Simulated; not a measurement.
# Zone-centre vibrations of BaC₂

BaC₂ in the trigonal space group R3̄m, with a = 5.084 Å and c = 7.361 Å. The modes were computed with PBEsol by linear response (a plane-wave cutoff of 420 eV and 9 × 9 × 9 k-points), at the computed lattice constants. Each line is drawn with a width of 6 cm⁻¹, chosen for the plot; the lines are those of transverse modes, and the longitudinal ones of polar modes lie higher.

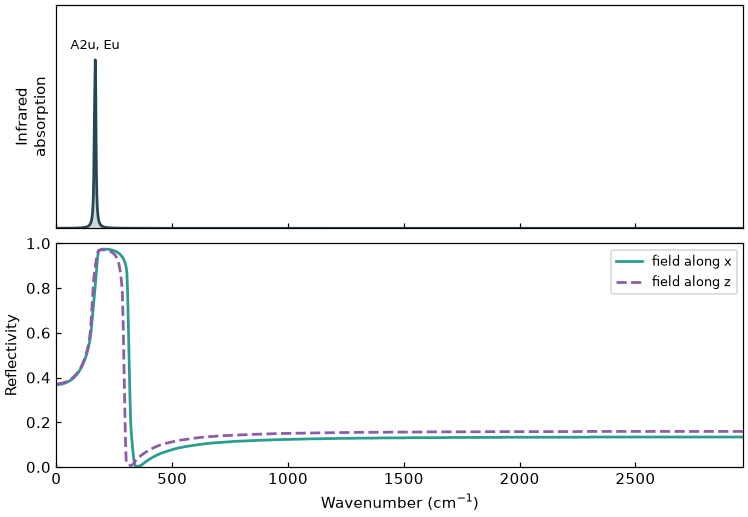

The primitive cell has three atoms, so there are 6 optical modes at the zone centre; they fall on four frequencies. The strongest infrared line is the Eu one at 168.8 cm⁻¹. With the field along x more than 80 % of the light is reflected from about 170 to 305 cm⁻¹: the reststrahlen band. The reflectivity treats each mode as an oscillator whose damping is assumed to be 2 % of its frequency.

| frequency (cm⁻¹) | modes | symmetry | infrared (strongest = 100) |
| --- | --- | --- | --- |
| 164.7 | 1 | A2u | 46 |
| 168.8 | 2 | Eu | 100 |
| 299.9 | 2 | Eg | 0 |
| 1822.7 | 1 | A1g | 0 |

The run says nothing on whether this crystal structure is the stable one.

Measured cost: 47 s on 4 threads of Arm Neoverse V1, shared host (DFPT phonons, PBEsol, BaC2, 3 atoms, k-mesh 9×9×9, cutoff 420 eV).
